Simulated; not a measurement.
# ZrNi5: a trial structure relaxed

Aim: relax ZrNi5 from this start, structure reported for this formula (F-43m, No. 216), and see where it ends.

The COD entry's cell or inner coordinates are ideal or old and differ from later refinements, so a difference from it is no clean test against experiment.

Program: an electronic-structure code. Level of theory: DFT PBE, scalar-relativistic, plane waves, PAW. These are calculated values, not measurements.

### Step 1. The system as given

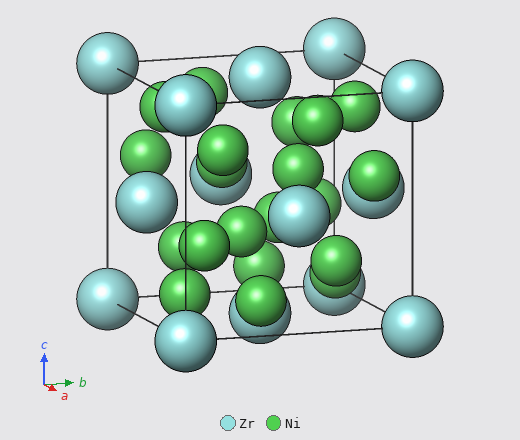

Start, viewed slightly off an axis; zirconium light teal, nickel green. Atoms on the faces are drawn again on the opposite ones. The cell drawn here is the conventional one.

Coordinates:

```
Zr Ni
1.0
     0.00000    3.35100    3.35100
     3.35100    0.00000    3.35100
     3.35100    3.35100    0.00000
Zr Ni
1 5
Direct
  0.00000 0.00000 0.00000
  0.75000 0.75000 0.75000
  0.37500 0.87500 0.37500
  0.37500 0.37500 0.87500
  0.37500 0.37500 0.37500
  0.87500 0.37500 0.37500
```

### Step 2. Quick check of gap, pressure and forces

File input.yaml:

```yaml
crystal:
  lattice:
    - [0.0, 3.351, 3.351]
    - [3.351, 0.0, 3.351]
    - [3.351, 3.351, 0.0]
  atoms:
    - { symbol: Zr, position: [0.0, 0.0, 0.0] }
    - { symbol: Ni, position: [0.75, 0.75, 0.75], spin: 2.0 }
    - { symbol: Ni, position: [0.375, 0.875, 0.375], spin: 2.0 }
    - { symbol: Ni, position: [0.375, 0.375, 0.875], spin: 2.0 }
    - { symbol: Ni, position: [0.375, 0.375, 0.375], spin: 2.0 }
    - { symbol: Ni, position: [0.875, 0.375, 0.375], spin: 2.0 }
basis:
  ecutwfc: 420
kpoints:
  mp_grid: { grid: [6, 6, 6] }
hamiltonian:
  xc: pbe
scf:
  occupations: { method: gaussian, width: 0.1 }
  lower_state_search: "off"
output:
  forces: true
  stress: true
  eigenvalues: true
  populations: true
magnetization:
  spin_polarized: true
```

The run is started by

```
$ dft run input.yaml --threads 1 --pin off --max-ram 2560MiB --backend cpu --events-out ev --progress --plain --runs-dir out
```

The log of the run, cut to the lines that bear on the results:

```text
[...]
SCF converged after 21 iterations
Magnetization: 0.7972 μB (51.3986 up, 50.6014 down)
Absolute magnetization: 1.0431 μB (∫|ρ↑−ρ↓|, with the PAW one-centre terms)
Spin contamination: 0.0155 ħ² per cell (⟨S²⟩ above its minimum at these occupations)
Per-site moments (μB) at R_I (Å): [(-0.03608000487316029, 1.1461322474745972), (0.2731866532073959, 1.1461322474745974), (0.16012244399254447, 0.9774248647993996), (0.16012244399254422, 0.9774248647993996), (0.1601224439925449, 0.9774248647993996), (0.16012244399254433, 0.9774248647993996)]
Free energy (F): -33384.428330 eV
[...]
E sigma→0 (E₀):  -33384.413832 eV
Entropy (-TS):   -0.028995 eV (-4.832 meV/atom)
Fermi energy:    17.302293 eV
[...]
--- Forces (eV/Å), atoms counted from 1 ---
  atom   1  Zr     0.00000000     0.00000000     0.00000000
  atom   2  Ni     0.00000000    -0.00000000     0.00000000
  atom   3  Ni    -0.23020509     0.23020509    -0.23020509
  atom   4  Ni    -0.23020509    -0.23020509     0.23020509
  atom   5  Ni     0.23020509     0.23020509     0.23020509
  atom   6  Ni     0.23020509    -0.23020509    -0.23020509
[...]
--- Stress (GPa, compression-positive) ---
        0.465228       0.000000       0.000000
       -0.000000       0.465228      -0.000000
        0.000000      -0.000000       0.465228
  P = ⅓ Tr σ = 0.4652 GPa (4.652 kbar)
--- Band table (eV; the first three rows and the last of 32) ---
[...]
--- Löwdin populations: 6 sites ---
  site symbol       q [e]    m [muB]
     0     Zr     12.0049    -0.0755
     1     Ni     17.7852     0.2744
     2     Ni     17.7813     0.1596
     3     Ni     17.7813     0.1596
     4     Ni     17.7813     0.1596
     5     Ni     17.7813     0.1596
  spilling = 0.010634 (of n_electrons = 102.000000)
```

Run time: 16 s. Hardware: 1 thread of Intel Xeon 6975P-C (Granite Rapids), shared host; peak memory 0.46 GiB.

Per atom:

```csv
atom,moment in the atom's sphere (μB),Löwdin electrons
Zr1,-0.04,12.00
Ni2,0.27,17.79
Ni3,0.16,17.78
Ni4,0.16,17.78
Ni5,0.16,17.78
Ni6,0.16,17.78
```

The Löwdin counts miss 1.08 of the 102 electrons, which the atomic orbitals do not span, so they are no charges.

The probe gives pressure 0.5 GPa, largest force 0.40 eV/Å, gap on this mesh none (metal). The gap decides the next run's mesh: 10×10×10 points.

### Step 3. Relaxing cell and atoms

File input.yaml:

```yaml
crystal:
  lattice:
    - [0.0, 3.351, 3.351]
    - [3.351, 0.0, 3.351]
    - [3.351, 3.351, 0.0]
  atoms:
    - { symbol: Zr, position: [0.0, 0.0, 0.0] }
    - { symbol: Ni, position: [0.75, 0.75, 0.75], spin: 0.3 }
    - { symbol: Ni, position: [0.375, 0.875, 0.375], spin: 0.18 }
    - { symbol: Ni, position: [0.375, 0.375, 0.875], spin: 0.18 }
    - { symbol: Ni, position: [0.375, 0.375, 0.375], spin: 0.18 }
    - { symbol: Ni, position: [0.875, 0.375, 0.375], spin: 0.18 }
basis:
  ecutwfc: 420
kpoints:
  mp_grid: { grid: [10, 10, 10] }
hamiltonian:
  xc: pbe
scf:
  occupations: { method: gaussian, width: 0.1 }
output:
  forces: true
  stress: true
  eigenvalues: true
  populations: true
magnetization:
  spin_polarized: true
relax:
  adjacent_minimum: "off"
  f_tol: 0.01
  max_steps: 80
  cell: { stress_tol: 0.05 }
```

The run is started by

```
$ dft run input.yaml --threads 1 --pin off --max-ram 2560MiB --backend cpu --events-out ev --progress --plain --runs-dir out
```

The log of the run:

```text
Warning: RAYON_NUM_THREADS=1 ignored (pool sized by the plan → 1); use --threads N
Engine: dft, x86_64-unknown-linux-gnu
Pseudopotentials: kind: paw
Pseudopotential: Zr, paw, valence charge 12, recommended cutoff 420 eV (normal), Zr.paw
Pseudopotential: Ni, paw, valence charge 18, recommended cutoff 420 eV (normal), Ni.paw
Functional definition: PBE
  parameter kappa = 0.804
  parameter beta = 0.06672455060314922
  exchange = pbe_x(kappa = kappa, mu = beta*pi^2/3)
  correlation = pbe_c(beta = beta)
Crystal: 6 atoms, lattice volume = 75.258 Å³
Basis set: ecut = 420 eV, 1459 PW (Γ), exchange–correlation on 64×64×64 points (8 copies of the dense FFT grid, shifted against one another)
Bands: 62, of which v1, the nominal top of the filled ones, is band 51 counted from 1 (50 counted from 0)
Symmetry: 24 space group operations
Space group: F-43m (ITA 216), of the structure as read, at distance tolerance 4.2e-5 Å
Magnetic group: BNS 216.74 (UNI 1576), of the structure as read, at distance tolerance 4.2e-5 Å
k-points: 47 of 1000 (time reversal used)
Non-local potential: Zr, projectors of the file, l = 0: 3, l = 1: 2, l = 2: 2, l = 3: 2
Non-local potential: Ni, projectors of the file, l = 0: 3, l = 1: 2, l = 2: 3, l = 3: 1
PAW form: soft (Blöchl's): semilocal exchange-correlation on the pseudo side does not see the compensation charge
PAW one-centre angular grid: Zr, 590 points (default); XC on 64 Gauss nodes
PAW one-centre angular grid: Ni, 590 points (default); XC on 64 Gauss nodes
Initial density: superposition of atomic densities (chi_scale 0.1, normalization cell, long waves kept (reshape's long-wave potential 0.00 eV rms))
Starting moments: Σ|m| = 1.02 μB on 5 of 6 sites
Initial wavefunctions: pseudopotential atomic-orbital guess
Functional: x = pbe(κ = 0.804, μ = 0.2195149727645171), c = pbe(β = 0.06672455060314922)
SCF iter   1: F=—  HF=-33383.582399 eV  |F-HF|=—  |Δ(HF+E_count)|=         —  Δρ=7.84e-2 (↑7.49e-2 ↓7.84e-2)  dr2=1.29e1  dr2_m=1.30e-2  M=0.871 μB ∫|m|=1.049 μB  β_m=0.30  ethr=3.10e-3  ⟨swp⟩=5.1  Hψ=17331  notcnv=0  defer=8
Mixer restart at iter 1: flushing history
preconditioner: auto → Kerker (q_TF=auto, 2.870 Å⁻¹)  [metal: Δε(μ)=0.001 eV  Ē_g=8.167 eV  σ=0.100 eV  W_gap=0.01  n_scr=26 (ndim 8)  ℏωp=33.2 eV  f_vac=0.000  D(μ)=9.18/eV (n_scr^D=136)]
spin=Collinear: Kerker preconditioning applied to the charge; magnetization (m = ρ↑ − ρ↓) channel mixes plain (no charge-response kernel on spin).
SCF iter   2: F=—  HF=-33378.946932 eV  |F-HF|=—  |Δ(HF+E_count)|=    4.64e0  Δρ=1.98e-2 (↑1.98e-2 ↓1.91e-2)  dr2=4.32e-1  dr2_m=1.77e-2  M=0.890 μB ∫|m|=1.076 μB  β_m=0.28  ethr=3.10e-3  ⟨swp⟩=3.0  Hψ=10372  notcnv=0  defer=282
SCF iter   3: F=—  HF=-33380.527962 eV  |F-HF|=—  |Δ(HF+E_count)|=    1.58e0  Δρ=1.63e-2 (↑1.63e-2 ↓1.55e-2)  dr2=3.88e-1  dr2_m=1.28e-2  M=0.879 μB ∫|m|=1.075 μB  β_m=0.64  ethr=4.24e-4  ⟨swp⟩=2.2  Hψ=9716  notcnv=0  defer=278
SCF iter   4: F=—  HF=-33383.780828 eV  |F-HF|=—  |Δ(HF+E_count)|=    3.25e0  Δρ=2.69e-2 (↑2.68e-2 ↓2.69e-2)  dr2=1.91e0  dr2_m=2.82e-3  M=0.853 μB ∫|m|=1.066 μB  β_m=0.52  ethr=3.81e-4  ⟨swp⟩=2.8  Hψ=9236  notcnv=0  defer=279  recentre
SCF iter   5: F=—  HF=-33383.608814 eV  |F-HF|=—  |Δ(HF+E_count)|=   1.72e-1  Δρ=1.45e-2 (↑1.45e-2 ↓1.35e-2)  dr2=3.81e-1  dr2_m=1.58e-3  M=0.815 μB ∫|m|=1.027 μB  β_m=0.51  ethr=3.81e-4  ⟨swp⟩=2.0  Hψ=9007  notcnv=0  defer=270
SCF iter   6: F=—  HF=-33384.386054 eV  |F-HF|=—  |Δ(HF+E_count)|=   7.77e-1  Δρ=4.13e-3 (↑3.05e-3 ↓4.13e-3)  dr2=6.64e-2  dr2_m=6.50e-4  M=0.789 μB ∫|m|=1.011 μB  β_m=0.76  ethr=3.74e-4  ⟨swp⟩=2.3  Hψ=10741  notcnv=0  defer=269
SCF iter   7: F=—  HF=-33384.432807 eV  |F-HF|=—  |Δ(HF+E_count)|=         —  Δρ=3.72e-3 (↑3.00e-3 ↓3.72e-3)  dr2=8.09e-3  dr2_m=6.74e-3  M=0.682 μB ∫|m|=0.886 μB  β_m=0.76  ethr=6.51e-5  ⟨swp⟩=2.0  Hψ=9072  notcnv=0  defer=269
Mixer restart at iter 7: flushing history
SCF iter   8: F=—  HF=-33384.434656 eV  |F-HF|=—  |Δ(HF+E_count)|=   1.85e-3  Δρ=3.05e-3 (↑3.05e-3 ↓1.06e-3)  dr2=2.39e-3  dr2_m=2.38e-3  M=0.653 μB ∫|m|=0.843 μB  β_m=0.88  ethr=7.93e-6  ⟨swp⟩=2.0  Hψ=9187  notcnv=0  defer=269
SCF iter   9: F=—  HF=-33384.435927 eV  |F-HF|=—  |Δ(HF+E_count)|=   1.27e-3  Δρ=3.92e-3 (↑1.03e-3 ↓3.92e-3)  dr2=1.26e-2  dr2_m=1.56e-3  M=0.622 μB ∫|m|=0.797 μB  β_m=0.28  ethr=2.34e-6  ⟨swp⟩=2.0  Hψ=11013  notcnv=0  defer=269  recentre
SCF iter  10: F=—  HF=-33384.433823 eV  |F-HF|=—  |Δ(HF+E_count)|=   2.10e-3  Δρ=1.72e-3 (↑1.72e-3 ↓1.15e-3)  dr2=4.93e-4  dr2_m=1.31e-3  M=0.632 μB ∫|m|=0.810 μB  β_m=0.75  ethr=2.34e-6  ⟨swp⟩=2.0  Hψ=10470  notcnv=0  defer=269
SCF iter  11: F=—  HF=-33384.433862 eV  |F-HF|=—  |Δ(HF+E_count)|=   3.97e-5  Δρ=7.07e-4 (↑7.07e-4 ↓6.38e-4)  dr2=1.07e-3  dr2_m=1.65e-5  M=0.586 μB ∫|m|=0.738 μB  β_m=0.59  ethr=4.83e-7  ⟨swp⟩=2.0  Hψ=9512  notcnv=0  defer=269
SCF iter  12: F=—  HF=-33384.433682 eV  |F-HF|=—  |Δ(HF+E_count)|=   1.81e-4  Δρ=4.14e-4 (↑1.63e-4 ↓4.14e-4)  dr2=2.02e-4  dr2_m=1.59e-5  M=0.586 μB ∫|m|=0.736 μB  β_m=0.65  ethr=4.83e-7  ⟨swp⟩=2.0  Hψ=8460  notcnv=0  defer=266
SCF iter  13: F=—  HF=-33384.433687 eV  |F-HF|=—  |Δ(HF+E_count)|=   5.42e-6  Δρ=1.49e-4 (↑7.33e-5 ↓1.49e-4)  dr2=2.38e-5  dr2_m=3.09e-6  M=0.589 μB ∫|m|=0.741 μB  β_m=0.82  ethr=1.98e-7  ⟨swp⟩=1.8  Hψ=6555  notcnv=0  defer=266
SCF iter  14: F=—  HF=-33384.433690 eV  |F-HF|=—  |Δ(HF+E_count)|=   2.56e-6  Δρ=7.85e-5 (↑2.93e-5 ↓7.85e-5)  dr2=5.63e-6  dr2_m=4.43e-7  M=0.589 μB ∫|m|=0.739 μB  β_m=0.91  ethr=2.33e-8  ⟨swp⟩=2.0  Hψ=7240  notcnv=0  defer=266
SCF iter  15: F=—  HF=-33384.433689 eV  |F-HF|=—  |Δ(HF+E_count)|=   6.32e-7  Δρ=2.68e-5 (↑2.52e-5 ↓2.68e-5)  dr2=1.54e-6  dr2_m=3.55e-8  M=0.587 μB ∫|m|=0.737 μB  β_m=0.96  ethr=5.52e-9  ⟨swp⟩=2.0  Hψ=8103  notcnv=0  defer=266
SCF iter  16: F=—  HF=-33384.433689 eV  |F-HF|=—  |Δ(HF+E_count)|=   1.63e-8  Δρ=1.92e-5 (↑1.24e-5 ↓1.92e-5)  dr2=4.70e-7  dr2_m=4.32e-8  M=0.587 μB ∫|m|=0.737 μB  β_m=0.82  ethr=1.51e-9  ⟨swp⟩=1.0  Hψ=5829  notcnv=0  defer=266
SCF iter  17: F=—  HF=-33384.433689 eV  |F-HF|=—  |Δ(HF+E_count)|=   4.33e-8  Δρ=2.84e-6 (↑1.60e-6 ↓2.84e-6)  dr2=1.15e-8  dr2_m=3.47e-10  M=0.587 μB ∫|m|=0.737 μB  β_m=0.76  ethr=4.60e-10  ⟨swp⟩=2.2  Hψ=7594  notcnv=0  defer=266
SCF iter  18: F=—  HF=-33384.433689 eV  |F-HF|=—  |Δ(HF+E_count)|=   1.56e-9  Δρ=5.12e-6 (↑2.77e-6 ↓5.12e-6)  dr2=3.99e-8  dr2_m=1.47e-9  M=0.587 μB ∫|m|=0.737 μB  β_m=0.88  ethr=1.13e-11  ⟨swp⟩=7.3  Hψ=20433  notcnv=0
SCF iter  19: F=-33384.433689 eV  HF=-33384.433689 eV  |F-HF|=1.96e-9  |Δ(HF+E_count)|=   1.28e-9  Δρ=1.24e-6 (↑5.30e-7 ↓1.24e-6)  dr2=2.11e-9  dr2_m=9.78e-11  M=0.587 μB ∫|m|=0.737 μB  ethr=1.13e-11  ⟨swp⟩=2.0  Hψ=10642  notcnv=0
SCF 1 converged in 19 iterations: F = -33384.433689 eV  dr2 = 2.11e-9
relax step   1: F+E_penalty+E_count = -33384.43368896 eV  Δ(F+E_penalty+E_count) = +0.000e0 eV  max|allowed force component| = 2.309e-1 eV/Å  Δτ_max = 0.0000 Å  P = +0.391 GPa  Ω = 75.258 Å³  (19 SCF iters, dr2 threshold 1.00e-7 eV, accepted)
[... 19 lines left out ...]
relax step   2: F+E_penalty+E_count = -33384.43993992 eV  Δ(F+E_penalty+E_count) = -6.251e-3 eV  max|allowed force component| = 1.378e-1 eV/Å  Δτ_max = 0.0048 Å  P = +0.059 GPa  Ω = 75.378 Å³  energy of the carried Pulay correction = -4.035e-5 eV  (11 SCF iters, dr2 threshold 6.00e-7 eV, accepted)
[... 16 lines left out ...]
relax step   3: F+E_penalty+E_count = -33384.44336491 eV  Δ(F+E_penalty+E_count) = -3.425e-3 eV  max|allowed force component| = 3.509e-3 eV/Å  Δτ_max = 0.0074 Å  P = +0.091 GPa  Ω = 75.357 Å³  energy of the carried Pulay correction = -3.322e-5 eV  (11 SCF iters, dr2 threshold 6.00e-7 eV, accepted)
[... 15 lines left out ...]
relax step   4: F+E_penalty+E_count = -33384.44336545 eV  Δ(F+E_penalty+E_count) = -5.433e-7 eV  max|allowed force component| = 5.320e-5 eV/Å  Δτ_max = 0.0002 Å  P = +0.002 GPa  Ω = 75.394 Å³  energy of the carried Pulay correction = -4.547e-5 eV  (10 SCF iters, dr2 threshold 2.06e-8 eV, accepted)
[... 15 lines left out ...]
relax step   5: F+E_penalty+E_count = -33384.44340765 eV  Δ(F+E_penalty+E_count) = -4.219e-5 eV  max|allowed force component| = 5.218e-5 eV/Å  Δτ_max = 0.0000 Å  P = +0.001 GPa  Ω = 75.394 Å³  stress off target by 1.33e-3 GPa  SCF on the basis re-selected at this cell (its energy is not comparable with the rows above)  (10 SCF iters)
basis re-selected at this cell: Δ(F+E_penalty+E_count) = -4.219e-5 eV, ΔP = -0.001 GPa vs the last step (what re-selecting the basis moved, of the pressure what is left beyond the Pulay correction that the steps carried, after the strain that the cell walked since its last selection, with what the two solves' SCF thresholds leave and, on support functions, any second-order correction that the steps lacked; it is no measure of the basis error at this ecutwfc). This SCF's stress stands 1.33e-3 GPa from its target on what of the cell is left free (relax.cell.stress_tol is 5.00e-2 GPa) and its largest allowed force component is 5.22e-5 eV/Å (relax.f_tol is 1.00e-2 eV/Å): within both
SCF converged after 10 iterations
Magnetization: 0.6265 μB (51.3133 up, 50.6867 down)
Absolute magnetization: 0.7889 μB (∫|ρ↑−ρ↓|, with the PAW one-centre terms)
Spin contamination: 0.0173 ħ² per cell (⟨S²⟩ above its minimum at these occupations)
Per-site moments (μB) at R_I (Å): [(-0.022049600050802264, 1.1476904745727732), (0.3030513842969979, 1.1459707814084277), (0.09998482001817151, 0.9699455005033891), (0.09998482001817115, 0.9699455005033891), (0.09998482001817088, 0.9699455005033891), (0.09998482001817087, 0.9699455005033891)]
Free energy (F): -33384.443408 eV
Harris-Foulkes:  -33384.443408 eV  (|F-HF|=2.18e-11)
Internal energy: -33384.408948 eV  (E = F + TS)
E sigma→0 (E₀):  -33384.426178 eV
Entropy (-TS):   -0.034460 eV (-5.743 meV/atom)
Fermi energy:    17.245437 eV
--- Per-component energies (eV) ---
  E_band       = -1539.912314
  E_kinetic    = 1749.889176
  E_local      = -19599.905699  (includes V_loc(G=0)·N_el)
  E_nonlocal   = 3255.340914
  E_hartree    = 8251.807917
  E_xc         = -587.652584
  E_vxc        = -740.272365  (∫ρ·V_xc dr)
  E_paw        = -11103.197206  (= ΣΔE_a)
  E_vpaw       = -2708.583696  (= ΣTr[D̂ρ^β])
  E_aug_tail   = 0.002539  (compensation charges beyond the density's cutoff)
  E_ewald      = -15350.694006
  E_smearing   = -0.034460  (= −TS)
  E_closure    = -0.000000  (closes the sum)
  Σ components = -33384.443408   (vs F -33384.443408, Δ=0.00e0)
--- Forces (eV/Å), atoms counted from 1 ---
  atom   1  Zr     0.00000000    -0.00000000    -0.00000000
  atom   2  Ni     0.00000000    -0.00000000    -0.00000000
  atom   3  Ni    -0.00005218     0.00005218    -0.00005218
  atom   4  Ni    -0.00005218    -0.00005218     0.00005218
  atom   5  Ni     0.00005218     0.00005218     0.00005218
  atom   6  Ni     0.00005218    -0.00005218    -0.00005218
  max |Σ_I F_I| component: 1.36e-16 eV/Å
--- Stress (GPa, compression-positive) ---
        0.001332       0.000000       0.000000
        0.000000       0.001332      -0.000000
        0.000000       0.000000       0.001332
  P = ⅓ Tr σ = 0.0013 GPa (0.013 kbar)
--- Band table (eV; the first three rows and the last of 94) ---
  k-point 0 ↑: bands = ["-85.8941", "-85.8512", "-85.8512", "-85.8512", "-85.4326", "-46.6305", "-46.3949", "-46.3949", "-46.3949", "-46.2157", "-46.2157", "-46.1706", "-46.1706", "-46.1706", "-46.1094", "-46.1094", "-46.1094", "-45.8286", "-45.8286", "-45.8286", "-31.2960", "-9.3563", "-9.3563", "-9.3563", "9.0522", "12.6567", "13.3247", "13.3247", "13.3247", "14.2643", "14.2643", "14.2643", "14.4144", "14.4144", "15.3121", "15.3121", "15.8073", "15.8073", "15.8073", "16.2402", "16.2402", "16.2402", "16.2901", "16.2901", "16.4208", "16.4208", "16.4208", "17.3721", "17.3721", "17.3721", "17.4593", "17.4593", "17.4593", "18.1505", "18.7399", "18.7399", "22.5693", "22.5693", "22.5693", "23.0747", "26.1357", "26.1357"]
[... 3 lines left out ...]
--- Relaxed structure (4 steps of the walk, 4 accepted, 1 SCFs on fresh bases) ---
  F+E_penalty+E_count = -33384.44340765 eV   max|allowed force component| = 5.218e-5 eV/Å   (the final SCF, on the basis selected at the relaxed cell)
  cell:  # Å, volume = 75.3937 Å³
    - [-1.042790833697613e-34, 3.3530117288186823, 3.3530117288186823]
    - [3.3530117288186823, -6.138230724548327e-34, 3.3530117288186823]
    - [3.3530117288186823, 3.3530117288186823, -6.114344345022211e-34]
  atoms:
    - { symbol: Zr, position: [3.235458586945706e-20, -3.2354585869457036e-20, -5.459836365470877e-20] }
    - { symbol: Ni, position: [0.7500000000000002, 0.7500000000000002, 0.7500000000000002] }
    - { symbol: Ni, position: [0.3760309371671256, 0.871907188498624, 0.37603093716712566] }
    - { symbol: Ni, position: [0.3760309371671256, 0.3760309371671256, 0.871907188498624] }
    - { symbol: Ni, position: [0.3760309371671256, 0.3760309371671256, 0.3760309371671256] }
    - { symbol: Ni, position: [0.871907188498624, 0.3760309371671256, 0.37603093716712566] }
--- Löwdin populations: 6 sites ---
  site symbol       q [e]    m [muB]
     0     Zr     12.0048    -0.0472
     1     Ni     17.7839     0.3012
     2     Ni     17.7812     0.1008
     3     Ni     17.7812     0.1008
     4     Ni     17.7812     0.1008
     5     Ni     17.7812     0.1008
  spilling = 0.010653 (of n_electrons = 102.000000)
```

Wall time 2.8 min (1 thread of Intel Xeon 6975P-C (Granite Rapids), shared host); peak memory 0.65 GiB.

Step by step:

| step | E - E(step 1) (eV/cell) | largest force component (eV/Å) | pressure (GPa) | volume (Å³) |
| --- | --- | --- | --- | --- |
| 1 | 0.0000 | 0.2309 | 0.39 | 75.26 |
| 2 | -0.0063 | 0.1378 | 0.06 | 75.38 |
| 3 | -0.0097 | 0.0035 | 0.09 | 75.36 |
| 4 | -0.0097 | 0.0001 | 0.00 | 75.39 |
| 5 | -0.0097 | 0.0001 | 0.00 | 75.39 |

Step 1 is the start. Step 5 repeats the geometry before it on a plane-wave basis chosen anew for that cell, so its energy need not be comparable with the rows above.

Lengths and angles in the start's conventional setting:

|  | before | after | change |
| --- | --- | --- | --- |
| a (Å) | 6.702 | 6.706 | +0.1 % |
| b (Å) | 6.702 | 6.706 | +0.1 % |
| c (Å) | 6.702 | 6.706 | +0.1 % |
| volume (Å³/atom) | 12.54 | 12.57 | +0.2 % |
| shortest distance (Å) | 2.370 | 2.351 | -0.8 % |
| space group (0.01 Å) | F-43m | F-43m | same |

Forces and stress were held to the start's 24 operations: a distortion of lower symmetry was not tested.

Site by site:

```csv
atom,moment in the atom's sphere (μB),Löwdin electrons
Zr1,-0.02,12.00
Ni2,0.30,17.78
Ni3,0.10,17.78
Ni4,0.10,17.78
Ni5,0.10,17.78
Ni6,0.10,17.78
```

The Löwdin counts miss 1.09 of the 102 electrons, which the atomic orbitals do not span, so they are no charges.

(Continued in part 2 of 2.)
